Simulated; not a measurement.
# The band structure of KZnF₃ at 300 K

KZnF₃ (space group Pm3̄m) as one snapshot of a short molecular-dynamics run at 300 K. The shading is the changed cell's spectral weight at each wave vector k of the small cell; thin lines are the bands of the unchanged one, joined by number, so that crossings can look like narrow gaps. For this picture levels are drawn 200 meV wide (full width at half height); dark means much weight. Computed with PBEsol (a plane-wave cutoff of 420 eV and 4 × 4 × 4 k-points). Zero is the highest filled state on the path of each.

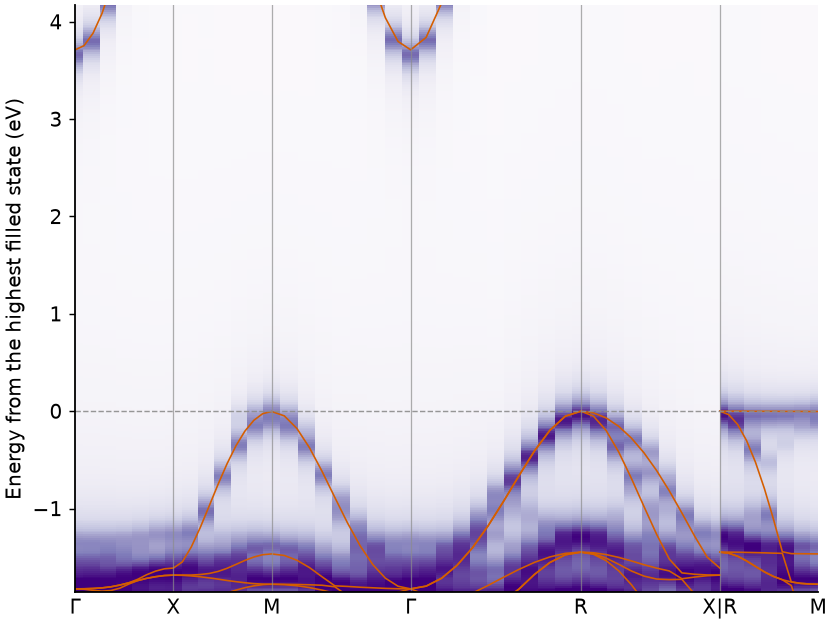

Below the highest filled state on the path, down to −1.9 eV, 8 % of the weight still sits in levels that hold at least 0.8 of a state (levels at one energy counted together); 64 % is spread over levels that hold less than half. So many levels share a small-cell state among them. In a supercell even a slight disorder does that, since it mixes the states that fold onto one energy. On this path the gap is 3.66 eV, against 3.71 eV in the unchanged cell. A real crystal averages over many such arrangements, which smooths the split levels into broad bands. Spin–orbit coupling is left out.

What the underlying runs cost (PBEsol, KZnF3, cutoff 420 eV), all on 4 threads of AMD EPYC 7B13 (Zen 3), shared host:

| run | atoms | k-mesh | dense mesh | wall time |
| --- | --- | --- | --- | --- |
| SCF, states at listed k-points and DOS | 20 | 4×4×4 | – | 60 s |
| SCF, bands and DOS | 5 | 8×8×8 | 10×10×10 | 3.4 s |
